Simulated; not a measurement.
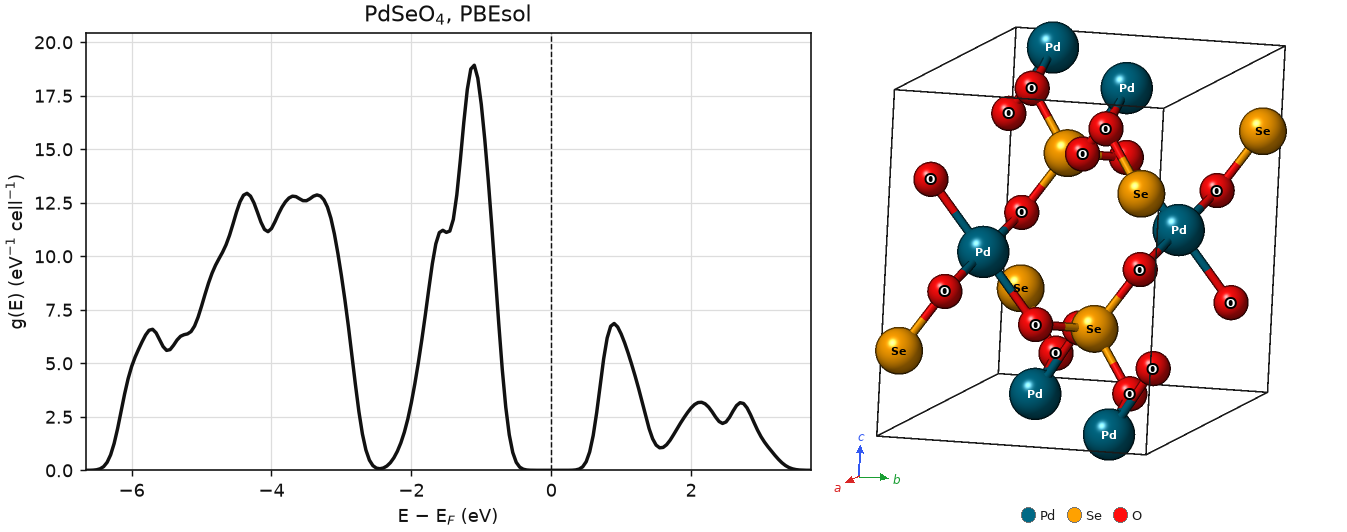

Density of states, beside the structure. Energies are counted from the Fermi level. The curve is built from the levels of the k mesh with Gaussians 0.3 eV wide, which also blur the band edges.

The material is PdSeO$_{4}$, space group C2/c, 12 atoms in the cell.

DFT, PBEsol, plane waves, PAW, no spin polarisation, 6×6×4 k mesh, 420 eV cutoff.

**Metal or insulator, going by the density of states?**

There is a gap; over the k points computed it is 1.37 eV (indirect; the smallest direct gap is 1.47 eV).

**Where is the tallest peak of the filled states in the window?**

Within the window shown, the tallest peak of the filled states lies 0.4 eV under the valence-band top, at about 19 states per eV and cell.

Cost: the PBEsol single point behind this (12 atoms in its input) took 5.8 s (wall time) on one NVIDIA H100 GPU, with 2 threads of AMD EPYC 7R13 (Zen 3). The host was shared, so the time is rough. The program was a development build.
